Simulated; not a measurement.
**Run report: GaN, Wannier-function calculation**

- system: GaN (Fm-3m, 2 atoms in the cell)
- method: maximally localised Wannier functions of r2SCAN bands, plane waves, PAW, no spin polarisation

The structure derives from an entry of the Crystallography Open Database. The geometry comes from this level: r2SCAN. It belongs to a series of runs on one base structure; here: all s p, disentangled. Figures and captions count atoms from 1; the log counts them from 0 in places.

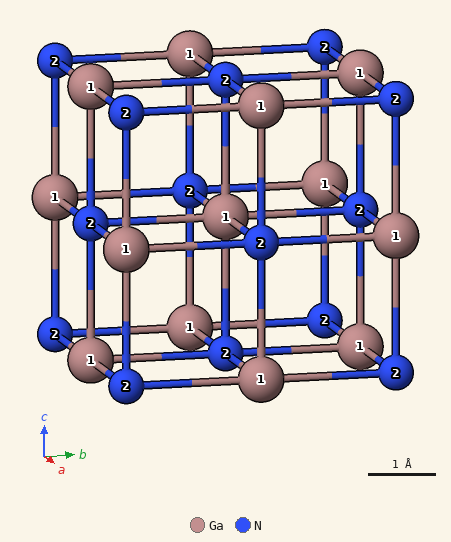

**Figure 1.** The structure (ball-and-stick view of the cell 4 times as large as that of the calculation, set on its symmetry axes, seen slightly off an axis; atoms are numbered from 1 in the order of the input). An atom can appear more than once, as a periodic image. Near neighbours in the periodic cell (some may lie outside the picture): Ga has 6 N at 2.11 Å; N has 6 Ga at 2.11 Å.

**Input**
```yaml
crystal:
  lattice:
    - [0.0, 2.1085153689, 2.1085153689]
    - [2.1085153689, 0.0, 2.1085153689]
    - [2.1085153689, 2.1085153689, 0.0]
  atoms:
    - { symbol: Ga, position: [0.5, 0.5, 0.5] }
    - { symbol: "N", position: [0.0, 0.0, 0.0] }
kpoints:
  mp_grid: { grid: [8, 8, 8] }
  band_path:
    path:
      - [[0.0, 0.0, 0.0], [0.5, -2.538812988007e-34, 0.5], [0.625, 0.25, 0.625]]
      - [[0.375, 0.375, 0.75], [0.0, 0.0, 0.0], [0.5, 0.5, 0.5], [0.5, 0.25, 0.75], [0.5, -2.538812988007e-34, 0.5]]
    npoints: 10
hamiltonian:
  xc: r2scan
scf:
  occupations: { method: fixed }
  n_extra_bands: 8
output:
  forces: false
  stress: false
  eigenvalues: true
  wannier:
    kmesh: [6, 6, 6]
    projections:
      - { species: "N", l: s, shell: 2 }
      - { species: "N", l: p, shell: 2 }
      - { species: Ga, l: s, shell: 4 }
      - { species: Ga, l: p, shell: 4 }
    minimise: true
    write_hr: true
    conv_tol: 1.0e-08
    max_iter: 3000
    disentanglement: { window: [-12.96, 30.23], frozen_window: [5.04, 15.73] }
  write_density: true
  write_potential: true
  elf: true
  volumetric_format: npy
```

**File wannier.win**
```
! dft wannier90 interface
! projections by site (counted from 0) and shell: 1 2S, 1 2P, 0 4S, 0 4P
! states of the run's bands (counted from 1): 1-1, 7-16
num_bands = 11
num_wann  = 8
num_iter  = 2000
conv_tol = 1e-8
conv_window = 5
dis_win_min = -12.96
dis_win_max = 30.23
dis_froz_min = 5.04
dis_froz_max = 15.73
dis_num_iter = 10000
guiding_centres = true
write_hr = true

begin unit_cell_cart
Ang
                      0.0             2.1085153689             2.1085153689
             2.1085153689                      0.0             2.1085153689
             2.1085153689             2.1085153689                      0.0
end unit_cell_cart

begin atoms_frac
Ga                       0.5                      0.5                      0.5
N                        0.0                      0.0                      0.0
end atoms_frac

mp_grid = 6 6 6
```

Run on 4 threads of Arm Neoverse V2, 24 GiB of memory available, shared host.

Run as:
```bash
dft run input.yaml --threads 4 --pin off --max-ram 3686MiB --backend cpu --events-out ev --progress --plain --runs-dir out
```

**The program's output**
```
scf.n_extra_bands = 8 over 9 filled bands (N_el = 18.0): the run solves 17 bands
Engine: dft, aarch64-unknown-linux-gnu
Pseudopotentials: kind: paw
Pseudopotential: Ga, paw, valence charge 13, recommended cutoff 500 eV (meta_gga), Ga.paw
Pseudopotential: N, paw, valence charge 5, recommended cutoff 500 eV (meta_gga), N.paw
Functional definition: r2SCAN
  parameter k0 = 0.174
  parameter k1 = 0.065
  parameter a1 = 4.9479
  exchange = r2scan_x(k0 = k0, k1 = k1, a1 = a1)
  correlation = r2scan_c
Crystal: 2 atoms, lattice volume = 18.748 Å³
Basis set: ecut = 500 eV, 531 PW (Γ), exchange–correlation on 96×96×96 points (64 copies of the dense FFT grid, shifted against one another)
Bands: 17, of which v1, the nominal top of the filled ones, is band 9 counted from 1 (8 counted from 0)
Symmetry: 48 space group operations
Space group: Fm-3m (ITA 225), of the structure as read, at distance tolerance 2.7e-5 Å
k-points: 29 of 512
Non-local potential: Ga, projectors of the file, l = 0: 2, l = 1: 2, l = 2: 3, l = 3: 1
Non-local potential: N, projectors of the file, l = 0: 2, l = 1: 2, l = 2: 1
PAW form: soft (Blöchl's): semilocal exchange-correlation on the pseudo side does not see the compensation charge
PAW frozen core: Ga, regenerated for the run's functional (the file was generated under x = pbe(κ = 0.804, μ = 0.2195149727645171), c = pbe(β = 0.06672455060314922))
PAW frozen core: N, regenerated for the run's functional (the file was generated under x = pbe(κ = 0.804, μ = 0.2195149727645171), c = pbe(β = 0.06672455060314922))
PAW one-centre angular grid: Ga, 590 points (default); XC on 160 Gauss nodes
PAW one-centre angular grid: N, 302 points (default); XC on 160 Gauss nodes
Initial density: superposition of atomic densities (neutral atoms: chi_scale 0, normalization atom), corrected by the library's trained network
Initial wavefunctions: pseudopotential atomic-orbital guess
Functional: x = r2scan, c = r2scan; τ floored in thin density (d = 2e-4 eV/Å³)
SCF iter   1: F=—  HF=-4175.380472 eV  |F-HF|=—  |Δ(HF+E_count)|=         —  Δρ=1.66e-2  dr2=1.83e-2  dr2_τ=9.34e-2  ethr=1.77e-3  ⟨swp⟩=4.1  Hψ=2118  notcnv=0  defer=128
preconditioner: auto → none  [insulator: Δε(μ)=1.138 eV  Ē_g=27.275 eV  n_scr=8 (ndim 8)  ℏωp=36.4 eV  f_vac=0.000  ε∞_Penn≈2.8]
SCF iter   2: F=—  HF=-4175.436032 eV  |F-HF|=—  |Δ(HF+E_count)|=   5.56e-2  Δρ=6.90e-3  dr2=4.71e-3  dr2_τ=8.70e-5  ethr=1.02e-4  ⟨swp⟩=2.2  Hψ=1067  notcnv=0  defer=170
SCF iter   3: F=—  HF=-4175.436416 eV  |F-HF|=—  |Δ(HF+E_count)|=   3.84e-4  Δρ=4.10e-3  dr2=1.13e-3  dr2_τ=1.19e-4  ethr=2.62e-5  ⟨swp⟩=2.6  Hψ=690  notcnv=0  defer=171
SCF iter   4: F=—  HF=-4175.436399 eV  |F-HF|=—  |Δ(HF+E_count)|=   1.74e-5  Δρ=1.01e-3  dr2=1.52e-4  dr2_τ=4.16e-5  ethr=6.25e-6  ⟨swp⟩=2.7  Hψ=675  notcnv=0  defer=171
SCF iter   5: F=—  HF=-4175.436373 eV  |F-HF|=—  |Δ(HF+E_count)|=   2.57e-5  Δρ=1.74e-4  dr2=5.56e-6  dr2_τ=3.58e-7  ethr=8.45e-7  ⟨swp⟩=2.1  Hψ=562  notcnv=0  defer=124
SCF iter   6: F=—  HF=-4175.436371 eV  |F-HF|=—  |Δ(HF+E_count)|=   1.60e-6  Δρ=1.08e-4  dr2=2.21e-6  dr2_τ=1.54e-7  ethr=3.09e-8  ⟨swp⟩=2.0  Hψ=639  notcnv=0  defer=88
SCF iter   7: F=—  HF=-4175.436371 eV  |F-HF|=—  |Δ(HF+E_count)|=   3.83e-7  Δρ=5.31e-5  dr2=5.41e-7  dr2_τ=6.27e-9  ethr=1.23e-8  ⟨swp⟩=1.0  Hψ=414  notcnv=0  defer=88
SCF iter   8: F=-4175.436371 eV  HF=-4175.436371 eV  |F-HF|=2.13e-8  |Δ(HF+E_count)|=   1.13e-7  Δρ=1.28e-5  dr2=3.22e-8  dr2_τ=3.46e-10  ethr=5.56e-10  ⟨swp⟩=5.7  Hψ=2072  notcnv=0
SCF 1 converged in 8 iterations: F = -4175.436371 eV  dr2 = 3.22e-8
  greatest PAW one-centre occupation: 0.996 electrons in one spin orbital (limit 2), on the Ga atom at site 0 (counted from 0), in its partial waves of l = 2
```

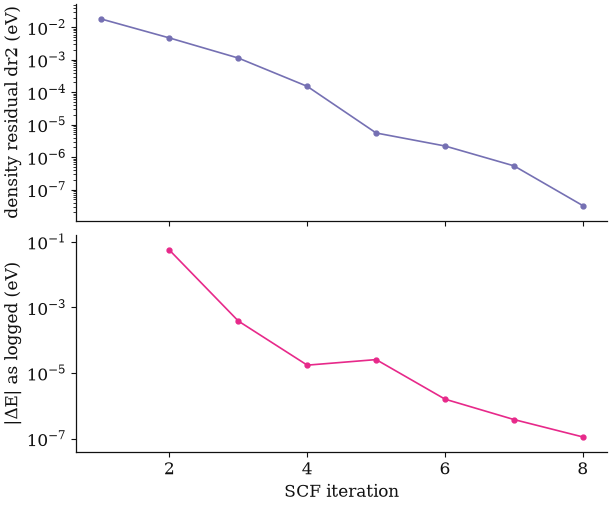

**Figure 2.** Convergence of the self-consistent field: density residual dr2 and size of the energy change against the SCF iteration. The residual falls at every step.

```
NSCF: frozen V_eff on 62 k-points
NSCF: frozen V_eff on 19 k-points
the Wannier pass solved 19 of the 216 points of its mesh, and has the states at the others by symmetry: states obtained by the crystal's operations at points that were solved too leave a residual of 3.23e-13 eV (read by the count's bands and the next), within 4.17e-6 eV
NSCF: frozen V_eff on 19 k-points
the Wannier pass solved 19 of the 216 points of its mesh, and has the states at the others by symmetry: states obtained by the crystal's operations at points that were solved too leave a residual of 7.16e-13 eV (read by the count's bands and the next), within 4.17e-6 eV
SCF converged after 8 iterations
Free energy (F): -4175.436371 eV
Harris-Foulkes:  -4175.436371 eV  (|F-HF|=2.13e-8)
Internal energy: -4175.436371 eV  (E = F + TS)
E sigma→0 (E₀):  -4175.436371 eV
Fermi energy:    13.039195 eV
--- Per-component energies (eV) ---
  E_band       = 38.698741
  E_kinetic    = 248.513726
  E_local      = -1664.626705  (includes V_loc(G=0)·N_el)
  E_nonlocal   = 479.651553
  E_hartree    = 785.216128
  E_xc         = -121.587696
  E_vxc        = -143.115853  (∫ρ·V_xc dr)
  E_paw        = -2141.453942  (= ΣΔE_a)
  E_vpaw       = -459.713851  (= ΣTr[D̂ρ^β])
  E_aug_tail   = -0.000015  (compensation charges beyond the density's cutoff)
  E_vtau       = 7.559105  (kinetic-family band-sum trace: ∫τ·v_τ [+ j·A + Jᵃ·Aᵃ] dr)
  E_ewald      = -1760.466785
  E_core_change = -0.682634  (= ΣΔE_core)
  E_smearing   = -0.000000  (= −TS)
  E_closure    = 0.000000  (closes the sum)
  Σ components = -4175.436371   (vs F -4175.436371, Δ=0.00e0)
--- Band table (eV; the first three rows and the last of 29) ---
  k-point 0: bands = ["-5.0718", "-1.4406", "-1.4406", "-1.4406", "-1.3601", "-1.3601", "12.5390", "12.5390", "12.5390", "15.9159", "28.4492", "28.4492", "28.4492", "30.0673", "30.0673", "30.0673", "30.3471"]
  k-point 1: bands = ["-4.7659", "-1.4523", "-1.4335", "-1.4335", "-1.3743", "-1.3743", "10.8724", "12.5730", "12.5730", "17.2326", "25.6034", "27.4498", "27.4498", "29.8802", "30.0129", "30.0129", "34.1827"]
  k-point 2: bands = ["-3.9044", "-1.5023", "-1.5023", "-1.4829", "-1.3212", "-1.3212", "8.1795", "12.6746", "12.6746", "18.6090", "23.6069", "25.2001", "25.2001", "29.6124", "31.7070", "31.7070", "39.1387"]
  k-point 28: bands = ["-3.1083", "-1.4462", "-1.4319", "-1.4319", "-1.1639", "1.1836", "7.5899", "7.5899", "8.4640", "18.8120", "23.8217", "24.3462", "24.3462", "32.7604", "32.7604", "41.4450", "44.3451"]
Wannier search: line search 1 of at most 3000: gauge-dependent spread (as the search counts it) 3.5387387 Å², largest recent change 1.7e0 Å² and fall left 1.7e-2 Å² against conv_tol 1.0e-8 Å², 0 stops escaped
```

**File rho_z.tsv**
```
# z_ang	rho[e/angstrom^3]
# format = dft-planar-average/11
# lattice	0.000000000	2.108515369	2.108515369
# lattice	2.108515369	0.000000000	2.108515369
# lattice	2.108515369	2.108515369	0.000000000
# sites	2
# site	31	2.108515369	2.108515369	2.108515369
# site	7	0.000000000	0.000000000	0.000000000
0.000000	7.589394e-1
0.124245	7.480188e-1
0.248491	7.147596e-1
0.372736	6.611097e-1
0.496982	5.977211e-1
0.621227	5.443294e-1
0.745473	5.262178e-1
0.869718	5.792203e-1
0.993964	7.579135e-1
1.118209	1.114770e0
1.242455	1.625002e0
1.366700	2.113096e0
1.490946	2.318919e0
1.615191	2.113096e0
1.739436	1.625002e0
1.863682	1.114770e0
1.987927	7.579135e-1
2.112173	5.792203e-1
2.236418	5.262178e-1
2.360664	5.443294e-1
2.484909	5.977211e-1
2.609155	6.611097e-1
2.733400	7.147596e-1
2.857646	7.480188e-1
```

**File v_z.tsv**
```
# z_ang	v_es[eV]	v_tot[eV]
# format = dft-planar-average/11
# xc	r2scan
# density_cutoff_ev	2000
# datasets	Ga=:simpson_from_first_knot:soft:shift=0	N=:simpson_from_first_knot:soft:shift=0
# lattice	0.000000000	2.108515369	2.108515369
# lattice	2.108515369	0.000000000	2.108515369
# lattice	2.108515369	2.108515369	0.000000000
# sites	2
# site	31	2.108515369	2.108515369	2.108515369
# site	7	0.000000000	0.000000000	0.000000000
0.000000	5.348161e0	-8.115405e0
0.124245	5.541228e0	-7.888913e0
0.248491	6.050070e0	-7.338702e0
0.372736	6.656967e0	-6.675763e0
0.496982	7.151492e0	-6.017512e0
0.621227	7.450049e0	-5.465397e0
0.745473	7.509765e0	-5.104533e0
0.869718	7.270366e0	-5.064466e0
0.993964	6.755888e0	-5.432874e0
1.118209	6.198972e0	-5.884689e0
1.242455	5.788144e0	-6.096212e0
1.366700	5.535777e0	-6.171372e0
1.490946	5.451582e0	-6.202385e0
1.615191	5.535777e0	-6.171372e0
1.739436	5.788144e0	-6.096212e0
1.863682	6.198972e0	-5.884689e0
1.987927	6.755888e0	-5.432874e0
2.112173	7.270366e0	-5.064466e0
2.236418	7.509765e0	-5.104533e0
2.360664	7.450049e0	-5.465397e0
2.484909	7.151492e0	-6.017512e0
2.609155	6.656967e0	-6.675763e0
2.733400	6.050070e0	-7.338702e0
2.857646	5.541228e0	-7.888913e0
```

**File wannier.spreads.toml**
```
omega_i_ang2 = 10.479821689108277
omega_d_ang2 = 0.014833218418043187
omega_od_ang2 = 2.257140755808816
omega_total_ang2 = 12.751795663335137
least_projectability = 0.34639755127713245
b_vectors_match_mmn = true
n_iter = 54
converged = true
rejected_fitted_steps = 0
dis_converged = true
dis_n_iter = 26
dis_n_moved = 0
dis_level_miss = 0.00284989565937369

[[wannier]]
r = [-0.12296052861879524, 0.12295195229920208, 0.12291115700566836]
spread = 1.1197607345176814

[[wannier]]
r = [-0.12292449605488903, -0.1229314917426167, -0.12297150573542168]
spread = 1.1197693032106735

[[wannier]]
r = [0.12298188442849965, 0.12293308627011883, -0.12291353725401222]
spread = 1.1197709900298225

[[wannier]]
r = [0.12290317847563548, -0.12295356743256136, 0.12297389573344569]
spread = 1.1197756639060292

[[wannier]]
r = [1.7741416300187587, 1.7741434879209554, 1.7741291282880567]
spread = 2.0681711992442953

[[wannier]]
r = [2.44288997640807, 1.7741367922566897, 2.4428880196006033]
spread = 2.0681799741090376

[[wannier]]
r = [2.442891520103008, 2.4428990449812584, 1.7741509585770128]
spread = 2.0681826430380887

[[wannier]]
r = [1.7741385617979624, 2.442882552209415, 2.442893541110955]
spread = 2.0681851552795347

[[curvature_check]]
after_line_search = 11
omega_tilde_before_ang2 = 3.4741814625073077
krylov_steps = 83
lowest_ritz_value_ang2 = -2.730812038233532
residual_ang2 = 3.1229098665968693e-18
settled = true
first_negative_step = 3
curvature_along_ang2 = -0.6194791146093552
angle_rad = 1.5707963267948966
omega_tilde_after_ang2 = 2.3964974307780644
outcome = "escaped"

[[curvature_check]]
after_line_search = 54
omega_tilde_before_ang2 = 2.271973974226859
krylov_steps = 60
lowest_ritz_value_ang2 = 0.0027662288524689855
residual_ang2 = 2.023055345426226e-11
settled = true
outcome = "no-negative-curvature"
```

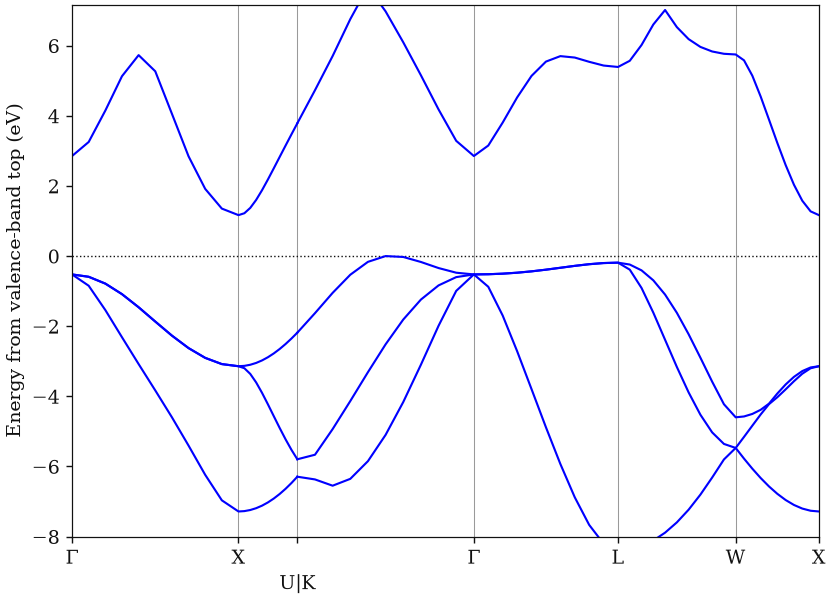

**Figure 3.** Band structure along Γ–X–U|K–Γ–L–W–X, with energies from the valence-band top. There is a gap of 1.17 eV on this path, indirect, from between K and Γ to X.

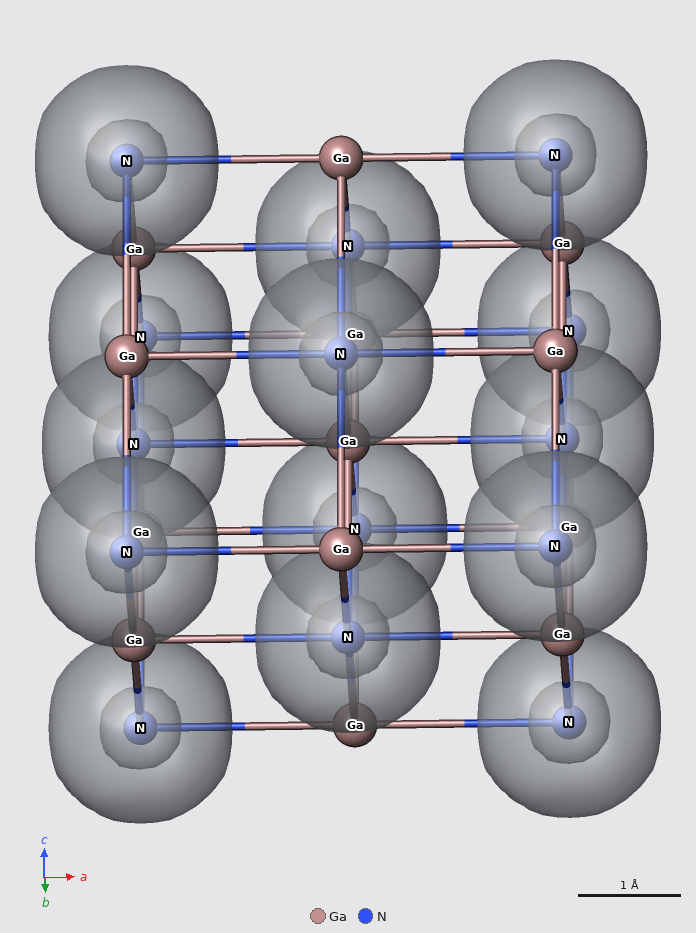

**Figure 4.** Isosurface of the electron localisation function at 0.65 (grey), seen at an oblique angle. Core shells and regions of very low density are left out. Sticks mark near contacts. The outline is the cell set on symmetry axes. Values along the shortest contacts: Ga–N (2.11 Å): the ELF is about 0.40 at the midpoint. The fields are those of the smooth PAW valence density.

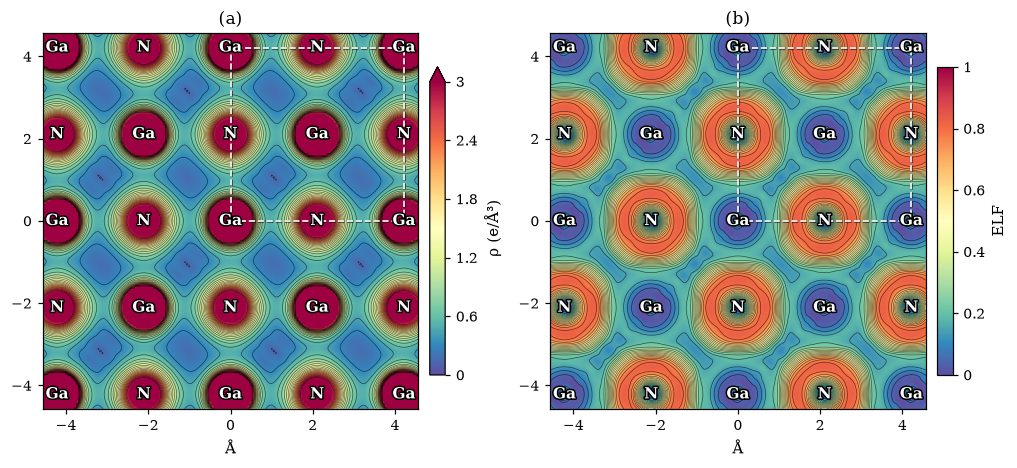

**Figure 5.** (a) valence electron density; (b) electron localisation function on the (100) plane of the conventional cell. The section cuts through Ga and N sites. Ga–N (2.11 Å): ρ is about 0.53 e/Å³ halfway; the ELF is about 0.40 at the midpoint. Away from the nuclei the density in this plane falls to 0.15 e/Å³ at its lowest.

**Results in brief**

```json
{"quantity": "outcome", "value": "converged"}
{"quantity": "space group (tolerance 0.01 Å)", "value": "Fm-3m (225)"}
{"quantity": "electrons treated", "value": "18"}
{"quantity": "free energy", "value": "−4175.4364 eV"}
{"quantity": "total spread of the Wannier functions", "value": "12.752 Å²"}
{"quantity": "Fermi energy", "value": "13.039 eV"}
{"quantity": "gap on the k-point mesh", "value": "1.19 eV"}
{"quantity": "wall time", "value": "2.3 s (CPU time 7 s)"}
{"quantity": "peak memory", "value": "0.34 GiB"}
```
